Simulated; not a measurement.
**KCdCO3F: geometry relaxation**

The run: geometry relaxation of KCdCO3F (7 atoms in the cell). Method and program: DFT, PBE, plane waves, PAW, no spin polarisation.

The structure derives from an entry of the Crystallography Open Database. Figures and captions count atoms from 1; the log counts them from 0 in places.

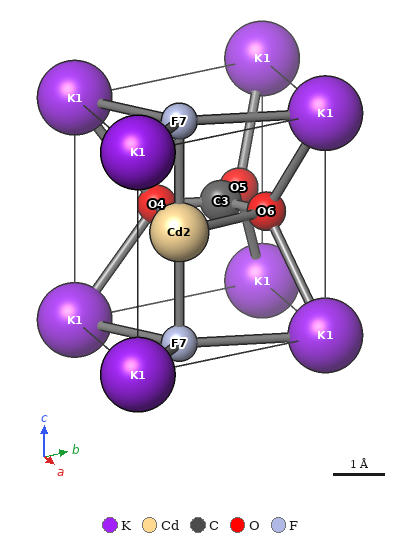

The input geometry (ball-and-stick view of the cell of the calculation, seen slightly off an axis; atoms are numbered from 1 in the order of the input).

Input file:
```yaml
crystal:
  lattice:
    - [5.1330249243, 0.0, 0.0]
    - [-2.5665124621, 4.4453299827, 0.0]
    - [0.0, 0.0, 4.481754717]
  atoms:
    - { symbol: K, position: [0.0, 0.0, 0.0] }
    - { symbol: Cd, position: [0.6666666667, 0.3333333333, 0.5] }
    - { symbol: C, position: [0.3333333333, 0.6666666667, 0.5] }
    - { symbol: O, position: [0.1878797139, 0.3757594279, 0.5] }
    - { symbol: O, position: [0.1878797139, 0.8121202861, 0.5] }
    - { symbol: O, position: [0.6242405721, 0.8121202861, 0.5] }
    - { symbol: F, position: [0.6666666667, 0.3333333333, 0.0] }
basis:
  ecutwfc: 420
kpoints:
  mp_grid: { grid: [3, 3, 4] }
hamiltonian:
  xc: pbe
scf:
  occupations: { method: gaussian, width: 0.02 }
output:
  forces: true
  stress: true
  eigenvalues: true
relax:
  adjacent_minimum: "off"
  f_tol: 0.005
  max_steps: 80
  cell: { stress_tol: 0.05 }
```

Hardware: 1 thread of AMD EPYC (Zen 5), 176 GiB of memory available, shared host.

Command:
```bash
dft run input.yaml --threads 1 --pin off --max-ram 2560MiB --backend cpu --events-out ev --progress --plain --runs-dir out
```

The program's output:
```
Engine: dft, x86_64-unknown-linux-gnu
Pseudopotentials: kind: paw
Pseudopotential: K, paw, valence charge 9, recommended cutoff 420 eV (normal), K.paw
Pseudopotential: Cd, paw, valence charge 20, recommended cutoff 420 eV (normal), Cd.paw
Pseudopotential: C, paw, valence charge 4, recommended cutoff 420 eV (normal), C.paw
Pseudopotential: O, paw, valence charge 6, recommended cutoff 420 eV (normal), O.paw
Pseudopotential: F, paw, valence charge 7, recommended cutoff 420 eV (normal), F.paw
Functional definition: PBE
  parameter kappa = 0.804
  parameter beta = 0.06672455060314922
  exchange = pbe_x(kappa = kappa, mu = beta*pi^2/3)
  correlation = pbe_c(beta = beta)
Crystal: 7 atoms, lattice volume = 102.265 Å³
Basis set: ecut = 420 eV, 2001 PW (Γ), exchange–correlation on 72×72×60 points (8 copies of the dense FFT grid, shifted against one another)
Bands: 36, of which v1, the nominal top of the filled ones, is band 29 counted from 1 (28 counted from 0)
Symmetry: 12 space group operations
Space group: P-6m2 (ITA 187), of the structure as read, at distance tolerance 4.7e-5 Å
k-points: 9 of 36 (time reversal used)
Non-local potential: K, projectors of the file, l = 0: 3, l = 1: 2, l = 2: 2
Non-local potential: Cd, projectors of the file, l = 0: 3, l = 1: 2, l = 2: 2, l = 3: 1
Non-local potential: C, projectors of the file, l = 0: 2, l = 1: 2, l = 2: 1
Non-local potential: O, projectors of the file, l = 0: 2, l = 1: 2, l = 2: 1
Non-local potential: F, projectors of the file, l = 0: 2, l = 1: 2, l = 2: 1
PAW form: soft (Blöchl's): semilocal exchange-correlation on the pseudo side does not see the compensation charge
PAW one-centre angular grid: K, 110 points (default); XC on 64 Gauss nodes
PAW one-centre angular grid: Cd, 590 points (default); XC on 64 Gauss nodes
PAW one-centre angular grid: C, 110 points (default); XC on 64 Gauss nodes
PAW one-centre angular grid: O, 110 points (default); XC on 64 Gauss nodes
PAW one-centre angular grid: F, 110 points (default); XC on 64 Gauss nodes
Initial density: superposition of atomic densities (neutral atoms: chi_scale 0, normalization atom), corrected by the library's trained network
Initial wavefunctions: pseudopotential atomic-orbital guess
Functional: x = pbe(κ = 0.804, μ = 0.2195149727645171), c = pbe(β = 0.06672455060314922)
SCF iter   1: F=—  HF=-12555.834406 eV  |F-HF|=—  |Δ(HF+E_count)|=         —  Δρ=3.50e-3  dr2=9.88e-3  ethr=1.77e-3  ⟨swp⟩=7.2  Hψ=1376  notcnv=0  defer=1
preconditioner: auto → Resta (q_TF=auto, 2.482 Å⁻¹)  ε∞=3.6  [insulator: Δε(μ)=1.859 eV  Ē_g=16.157 eV  σ=0.020 eV  W_gap=1.00  n_scr=26 (ndim 8)  ℏωp=26.0 eV  f_vac=0.135  D(μ)=0.00/eV (n_scr^D=0)  ε∞_Penn≈3.6]
SCF iter   2: F=—  HF=-12555.833979 eV  |F-HF|=—  |Δ(HF+E_count)|=   4.27e-4  Δρ=1.62e-3  dr2=1.71e-3  ethr=1.70e-5  ⟨swp⟩=2.1  Hψ=657  notcnv=0  defer=19
SCF iter   3: F=—  HF=-12555.834038 eV  |F-HF|=—  |Δ(HF+E_count)|=   5.86e-5  Δρ=6.12e-4  dr2=5.92e-4  ethr=2.95e-6  ⟨swp⟩=2.0  Hψ=549  notcnv=0  defer=19
SCF iter   4: F=—  HF=-12555.834014 eV  |F-HF|=—  |Δ(HF+E_count)|=   2.36e-5  Δρ=2.10e-4  dr2=6.07e-5  ethr=1.02e-6  ⟨swp⟩=2.0  Hψ=425  notcnv=0  defer=19
SCF iter   5: F=—  HF=-12555.833807 eV  |F-HF|=—  |Δ(HF+E_count)|=   2.07e-4  Δρ=9.83e-5  dr2=7.16e-6  ethr=1.05e-7  ⟨swp⟩=2.2  Hψ=510  notcnv=0  defer=19
SCF iter   6: F=—  HF=-12555.833808 eV  |F-HF|=—  |Δ(HF+E_count)|=   8.51e-7  Δρ=4.07e-5  dr2=1.41e-6  ethr=1.24e-8  ⟨swp⟩=2.0  Hψ=520  notcnv=0  defer=19
SCF iter   7: F=-12555.833809 eV  HF=-12555.833808 eV  |F-HF|=2.77e-8  |Δ(HF+E_count)|=   2.50e-7  Δρ=8.89e-6  dr2=9.88e-8  ethr=1.72e-10  ⟨swp⟩=8.2  Hψ=1595  notcnv=0
SCF 1 converged in 7 iterations: F = -12555.833809 eV  dr2 = 9.88e-8
  greatest PAW one-centre occupation: 1.000 electrons in one spin orbital (limit 2), on the Cd atom at site 1 (counted from 0), in its partial waves of l = 1
relax step   1: F+E_penalty+E_count = -12555.83380850 eV  Δ(F+E_penalty+E_count) = +0.000e0 eV  max|allowed force component| = 7.386e-3 eV/Å  Δτ_max = 0.0000 Å  P = +0.067 GPa  Ω = 102.265 Å³  (7 SCF iters, dr2 threshold 1.00e-7 eV, accepted)
Crystal: 7 atoms, lattice volume = 102.450 Å³
Basis set: ecut = 420 eV, 2025 PW (Γ), exchange–correlation on 72×72×60 points (8 copies of the dense FFT grid, shifted against one another)
Initial density: handed on by an earlier stage of this run
Initial wavefunctions: those handed on with the density
iter 1 solved again at ethr=9.89e-8 eV; its pass at ethr=3.10e-3 eV (dr2=5.74e-5 eV) is discarded
SCF iter   1: F=—  HF=-12555.833455 eV  |F-HF|=—  |Δ(HF+E_count)|=         —  Δρ=2.11e-4  dr2=4.47e-5  ethr=9.89e-8  ⟨swp⟩=2.0  Hψ=1530  notcnv=0
preconditioner: auto → Resta (q_TF=auto, 2.481 Å⁻¹)  ε∞=3.6  [insulator: Δε(μ)=1.771 eV  Ē_g=16.150 eV  σ=0.020 eV  W_gap=1.00  n_scr=26 (ndim 8)  ℏωp=25.9 eV  f_vac=0.137  D(μ)=0.00/eV (n_scr^D=0)  ε∞_Penn≈3.6]
SCF iter   2: F=—  HF=-12555.833203 eV  |F-HF|=—  |Δ(HF+E_count)|=   2.51e-4  Δρ=1.14e-4  dr2=8.20e-6  ethr=7.70e-8  ⟨swp⟩=2.0  Hψ=499  notcnv=0
SCF iter   3: F=—  HF=-12555.833250 eV  |F-HF|=—  |Δ(HF+E_count)|=   4.65e-5  Δρ=4.54e-5  dr2=2.47e-6  ethr=1.41e-8  ⟨swp⟩=2.1  Hψ=502  notcnv=0
SCF iter   4: F=—  HF=-12555.833249 eV  |F-HF|=—  |Δ(HF+E_count)|=   6.31e-7  Δρ=1.39e-5  dr2=2.40e-7  ethr=4.25e-9  ⟨swp⟩=2.4  Hψ=489  notcnv=0
SCF iter   5: F=—  HF=-12555.833249 eV  |F-HF|=—  |Δ(HF+E_count)|=   7.80e-9  Δρ=5.22e-6  dr2=3.19e-8  ethr=4.13e-10  ⟨swp⟩=2.0  Hψ=484  notcnv=0
SCF iter   6: F=-12555.833249 eV  HF=-12555.833249 eV  |F-HF|=1.28e-9  |Δ(HF+E_count)|=   1.35e-8  Δρ=1.72e-6  dr2=3.12e-9  ethr=5.45e-11  ⟨swp⟩=4.6  Hψ=1146  notcnv=0
SCF 2 converged in 6 iterations: F = -12555.833249 eV  dr2 = 3.12e-9
relax step   2: F+E_penalty+E_count = -12555.83324902 eV  Δ(F+E_penalty+E_count) = +5.595e-4 eV  max|allowed force component| = 4.123e-3 eV/Å  Δτ_max = 0.0008 Å  P = -0.027 GPa  Ω = 102.450 Å³  energy of the carried Pulay correction = -5.875e-4 eV  (6 SCF iters, dr2 threshold 3.16e-8 eV, accepted)
Initial wavefunctions: pseudopotential atomic-orbital guess (no wavefunctions were taken with the density)
iter 1 solved again at ethr=6.84e-8 eV; its pass at ethr=3.10e-3 eV (dr2=3.97e-5 eV) is discarded
SCF iter   1: F=—  HF=-12555.834027 eV  |F-HF|=—  |Δ(HF+E_count)|=         —  Δρ=4.12e-5  dr2=1.28e-7  ethr=6.84e-8  ⟨swp⟩=3.9  Hψ=2354  notcnv=0
preconditioner: auto → Resta (q_TF=auto, 2.481 Å⁻¹)  ε∞=3.6  [insulator: Δε(μ)=1.769 eV  Ē_g=16.150 eV  σ=0.020 eV  W_gap=1.00  n_scr=26 (ndim 8)  ℏωp=25.9 eV  f_vac=0.137  D(μ)=0.00/eV (n_scr^D=0)  ε∞_Penn≈3.6]
SCF iter   2: F=—  HF=-12555.833842 eV  |F-HF|=—  |Δ(HF+E_count)|=   1.85e-4  Δρ=2.14e-5  dr2=5.37e-8  ethr=2.21e-10  ⟨swp⟩=3.0  Hψ=707  notcnv=0
SCF iter   3: F=—  HF=-12555.833851 eV  |F-HF|=—  |Δ(HF+E_count)|=   8.31e-6  Δρ=1.27e-5  dr2=1.07e-8  ethr=9.27e-11  ⟨swp⟩=2.0  Hψ=428  notcnv=0
SCF iter   4: F=—  HF=-12555.833856 eV  |F-HF|=—  |Δ(HF+E_count)|=   4.88e-6  Δρ=2.09e-6  dr2=1.92e-9  ethr=1.84e-11  ⟨swp⟩=2.1  Hψ=527  notcnv=0
SCF iter   5: F=—  HF=-12555.833856 eV  |F-HF|=—  |Δ(HF+E_count)|=   4.97e-8  Δρ=3.71e-7  dr2=9.40e-11  ethr=3.30e-12  ⟨swp⟩=2.0  Hψ=508  notcnv=0
SCF iter   6: F=-12555.833856 eV  HF=-12555.833856 eV  |F-HF|=1.64e-11  |Δ(HF+E_count)|=  3.29e-10  Δρ=1.27e-7  dr2=2.07e-11  ethr=1.00e-12  ⟨swp⟩=4.1  Hψ=1062  notcnv=0
SCF 3 converged in 6 iterations: F = -12555.833856 eV  dr2 = 2.07e-11
relax step   3: F+E_penalty+E_count = -12555.83385561 eV  Δ(F+E_penalty+E_count) = -6.066e-4 eV  max|allowed force component| = 4.079e-3 eV/Å  Δτ_max = 0.0000 Å  P = -0.017 GPa  Ω = 102.450 Å³  stress off target by 4.48e-2 GPa  SCF on the basis re-selected at this cell (its energy is not comparable with the rows above)  (6 SCF iters)
```

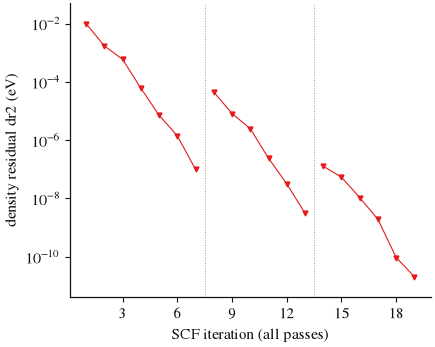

Convergence of the self-consistent field: density residual dr2 against the SCF iteration. The dotted lines part the SCF passes of the relaxation: geometry steps, rejected trials and re-solves on a re-selected basis. The passes take 7, 6 and 6 iterations.

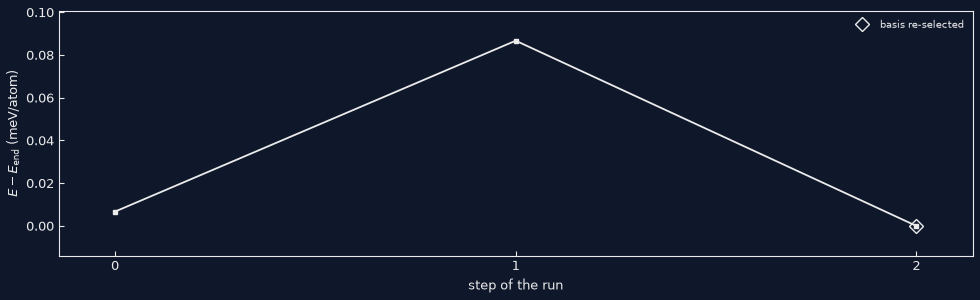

Progress of the relaxation, step by step (the first geometry is step 0 here and step 1 in the log). No atom moves by more than 0.005 Å relative to the cell. The volume changes by +0.2 %, with a = b 5.133 → 5.136 Å (+0.1 %), c 4.482 → 4.485 Å (+0.1 %). The space group stays P-6m2 (No. 187). Over 1 geometry step the energy rises by 0.1 meV per atom. Largest force component: 0.0074 eV/Å at the start, 0.0041 eV/Å at the end. Pressure: 0.07 GPa at the start and −0.02 GPa at the end. A last SCF at the same geometry on a re-selected plane-wave basis shifts the energy by −0.1 meV per atom.

```
basis re-selected at this cell: Δ(F+E_penalty+E_count) = -6.066e-4 eV, ΔP = +0.011 GPa vs the last step (what re-selecting the basis moved, of the pressure what is left beyond the Pulay correction that the steps carried, after the strain that the cell walked since its last selection, with what the two solves' SCF thresholds leave and, on support functions, any second-order correction that the steps lacked; it is no measure of the basis error at this ecutwfc). This SCF's stress stands 4.48e-2 GPa from its target on what of the cell is left free (relax.cell.stress_tol is 5.00e-2 GPa) and its largest allowed force component is 4.08e-3 eV/Å (relax.f_tol is 5.00e-3 eV/Å): within both
SCF converged after 6 iterations
Free energy (F): -12555.833856 eV
Harris-Foulkes:  -12555.833856 eV  (|F-HF|=1.64e-11)
Internal energy: -12555.833856 eV  (E = F + TS)
E sigma→0 (E₀):  -12555.833856 eV
Fermi energy:    5.735885 eV
--- Per-component energies (eV) ---
  E_band       = -722.249085
  E_kinetic    = 1582.113296
  E_local      = -6599.098894  (includes V_loc(G=0)·N_el)
  E_nonlocal   = 293.999860
  E_hartree    = 2791.426832
  E_xc         = -659.094595
  E_vxc        = -827.896602  (∫ρ·V_xc dr)
  E_paw        = -5642.487950  (= ΣΔE_a)
  E_vpaw       = -754.229840  (= ΣTr[D̂ρ^β])
  E_aug_tail   = 0.009371  (compensation charges beyond the density's cutoff)
  E_ewald      = -4322.701777
  E_smearing   = -0.000000  (= −TS)
  E_closure    = -0.000000  (closes the sum)
  Σ components = -12555.833856   (vs F -12555.833856, Δ=0.00e0)
--- Forces (eV/Å), atoms counted from 1 ---
  atom   1  K      0.00000000    -0.00000000     0.00000000
  atom   2  Cd    -0.00000000     0.00000000     0.00000000
  atom   3  C     -0.00000000     0.00000000     0.00000000
  atom   4  O     -0.00000000    -0.00407908     0.00000000
  atom   5  O     -0.00353259     0.00203954     0.00000000
  atom   6  O      0.00353259     0.00203954     0.00000000
  atom   7  F     -0.00000000     0.00000000     0.00000000
  max |Σ_I F_I| component: 9.41e-17 eV/Å
--- Stress (GPa, compression-positive) ---
       -0.044808      -0.000000       0.000000
        0.000000      -0.044808       0.000000
        0.000000       0.000000       0.040002
  P = ⅓ Tr σ = -0.0165 GPa (-0.165 kbar)
--- Band table (eV; the first three rows and the last of 9) ---
  k-point 0: bands = ["-95.7398", "-56.8396", "-56.8396", "-56.8279", "-22.8973", "-16.9120", "-16.7578", "-13.6249", "-13.6249", "-6.4435", "-6.4435", "-6.3836", "-3.1778", "-1.7067", "-1.7067", "-1.6958", "-1.6958", "-1.3094", "-0.8202", "-0.8202", "-0.6077", "0.9306", "1.7954", "1.7954", "3.1129", "3.1129", "3.4330", "3.4330", "4.8478", "6.6202", "10.7033", "11.1335", "13.7095", "13.7095", "13.9529", "15.1524"]
  k-point 1: bands = ["-95.7398", "-56.8396", "-56.8396", "-56.8280", "-22.8940", "-16.8867", "-16.7534", "-13.6210", "-13.6210", "-6.4732", "-6.4484", "-6.4484", "-3.0084", "-2.0316", "-1.7781", "-1.7781", "-1.7019", "-1.7019", "-0.8420", "-0.8420", "-0.6888", "1.4287", "1.9701", "1.9701", "3.0526", "3.0526", "3.4648", "3.4648", "4.8497", "7.4813", "10.4279", "11.4291", "13.8555", "13.8555", "14.1902", "14.3438"]
  k-point 2: bands = ["-95.7398", "-56.8396", "-56.8396", "-56.8281", "-22.8906", "-16.8655", "-16.7443", "-13.6170", "-13.6170", "-6.5554", "-6.4533", "-6.4533", "-2.8799", "-2.4900", "-1.8447", "-1.8447", "-1.7083", "-1.7083", "-0.8638", "-0.8638", "-0.8170", "1.7407", "2.1681", "2.1681", "2.9661", "2.9661", "3.4957", "3.4957", "4.8516", "8.8028", "9.9879", "11.1830", "13.8726", "13.8726", "14.1625", "14.1625"]
  k-point 8: bands = ["-95.7398", "-56.8396", "-56.8396", "-56.8281", "-22.8882", "-16.7957", "-16.7512", "-13.7456", "-13.6311", "-6.4924", "-6.4390", "-6.4226", "-2.6363", "-2.3458", "-2.1693", "-1.9489", "-1.8856", "-1.7825", "-0.6010", "-0.4867", "-0.4450", "0.4656", "2.0835", "2.2316", "3.0486", "3.2877", "3.4571", "3.4903", "4.4093", "10.4930", "10.9479", "11.7671", "12.4163", "13.1785", "13.8282", "14.5085"]
--- Relaxed structure (2 steps of the walk, 2 accepted, 1 SCFs on fresh bases) ---
  F+E_penalty+E_count = -12555.83385561 eV   max|allowed force component| = 4.079e-3 eV/Å   (the final SCF, on the basis selected at the relaxed cell)
  cell:  # Å, volume = 102.4503 Å³
    - [5.136032409762434, -2.8884466274535133e-11, 0.0]
    - [-2.5680162048562023, 4.447934541528918, 0.0]
    - [0.0, 0.0, 4.484635675967246]
  atoms:
    - { symbol: K, position: [-3.7012193715807e-17, -3.484242948500241e-21, 0.0] }
    - { symbol: Cd, position: [0.6666666666666667, 0.3333333333333334, 0.5] }
    - { symbol: C, position: [0.3333333333333333, 0.6666666666666667, 0.5] }
    - { symbol: O, position: [0.18797103285251024, 0.37594206570502064, 0.5] }
    - { symbol: O, position: [0.1879710328525103, 0.8120289671474898, 0.5] }
    - { symbol: O, position: [0.6240579342949794, 0.8120289671474897, 0.5] }
    - { symbol: F, position: [0.6666666666666667, 0.3333333333333334, 0.0] }
```

Trajectory as extended XYZ (Å, eV, eV/Å), 3 frames, from step=1 to step=3:
```
7
Lattice="5.1330 0.0000 0.0000 -2.5665 4.4453 0.0000 0.0000 0.0000 4.4818" Properties=species:S:1:pos:R:3:forces:R:3 step=1 energy=-12555.83381 pressure_GPa=0.07
K     0.0000    0.0000    0.0000    0.0000   0.0000   0.0000
Cd    2.5665    1.4818    2.2409    0.0000   0.0000   0.0000
C     0.0000    2.9636    2.2409    0.0000   0.0000   0.0000
O     0.0000    1.6704    2.2409    0.0000   0.0074   0.0000
O    -1.1199    3.6101    2.2409    0.0064  -0.0037   0.0000
O     1.1199    3.6101    2.2409   -0.0064  -0.0037   0.0000
F     2.5665    1.4818    0.0000    0.0000   0.0000   0.0000
7
Lattice="5.1360 0.0000 0.0000 -2.5680 4.4479 0.0000 0.0000 0.0000 4.4846" Properties=species:S:1:pos:R:3:forces:R:3 step=2 energy=-12555.83325 pressure_GPa=-0.03
K     0.0000    0.0000    0.0000    0.0000   0.0000   0.0000
Cd    2.5680    1.4826    2.2423    0.0000   0.0000   0.0000
C     0.0000    2.9653    2.2423    0.0000   0.0000   0.0000
O     0.0000    1.6722    2.2423    0.0000  -0.0041   0.0000
O    -1.1199    3.6119    2.2423   -0.0036   0.0021   0.0000
O     1.1199    3.6119    2.2423    0.0036   0.0021   0.0000
F     2.5680    1.4826    0.0000    0.0000   0.0000   0.0000
7
Lattice="5.1360 0.0000 0.0000 -2.5680 4.4479 0.0000 0.0000 0.0000 4.4846" Properties=species:S:1:pos:R:3:forces:R:3 step=3 energy=-12555.83386 pressure_GPa=-0.02
K     0.0000    0.0000    0.0000    0.0000   0.0000   0.0000
Cd    2.5680    1.4826    2.2423    0.0000   0.0000   0.0000
C     0.0000    2.9653    2.2423    0.0000   0.0000   0.0000
O     0.0000    1.6722    2.2423    0.0000  -0.0041   0.0000
O    -1.1199    3.6119    2.2423   -0.0035   0.0020   0.0000
O     1.1199    3.6119    2.2423    0.0035   0.0020   0.0000
F     2.5680    1.4826    0.0000    0.0000   0.0000   0.0000
```

Key numbers:

```tsv
quantity	value
outcome	converged
space group (tolerance 0.01 Å)	P-6m2 (187)
electrons treated	58
free energy	−12555.8339 eV
Fermi energy	5.736 eV
gap on the k-point mesh	1.77 eV
pressure	−0.02 GPa
final volume	102.45 Å³
largest force (length of the vector) at the end	0.004 eV/Å
final cell	a = 5.136 Å, b = 5.136 Å, c = 4.485 Å, α = 90.00°, β = 90.00°, γ = 120.00°
wall time	4.5 s
peak memory	0.38 GiB
```

Remarks:

These settings are looser than, or depart from, a standard set-up, so the numbers are not reference values for this system.
